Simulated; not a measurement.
# Atoms in Cd₂Sb₂O₇

Cd₂Sb₂O₇, cubic, space group Fd3̄m (No. 227); a = 10.208 Å. Cell and atoms were relaxed with LDA.

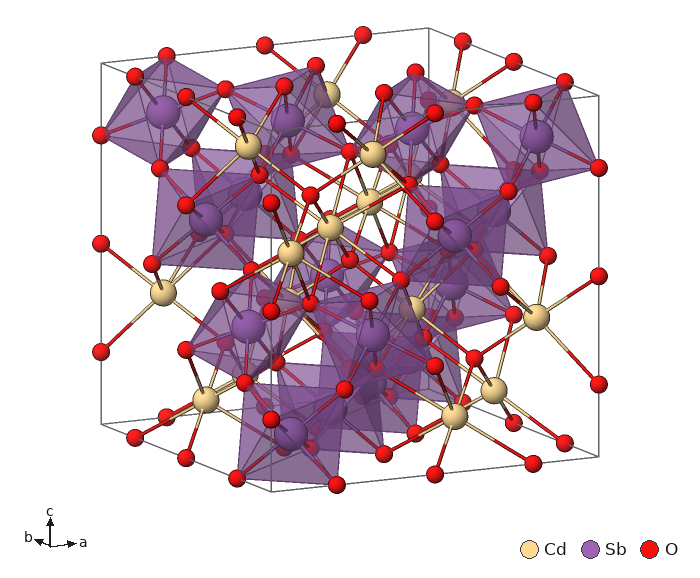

The Sb atoms sit inside the shaded polyhedra. Thin lines mark the conventional cell.

Each Cd has eight O neighbours, two at 2.21 Å and six at 2.54 Å. Each Sb has six O neighbours, 1.96 Å away, at the corners of an octahedron. The SbO₆ octahedra share corners with one another. Taken together, the bonds run through the whole crystal in three dimensions.

The conventional cell holds 8 formula units in 1063.6 Å³, which makes a density of 7.25 g/cm³. Whether Cd₂Sb₂O₇ takes this structure at room conditions isn't tested here.

Measured cost: 41 s on 4 threads of Arm Neoverse V2, shared host (cell relaxation, LDA, Cd2Sb2O7, 22 atoms, k-mesh 5×5×5, cutoff 420 eV).
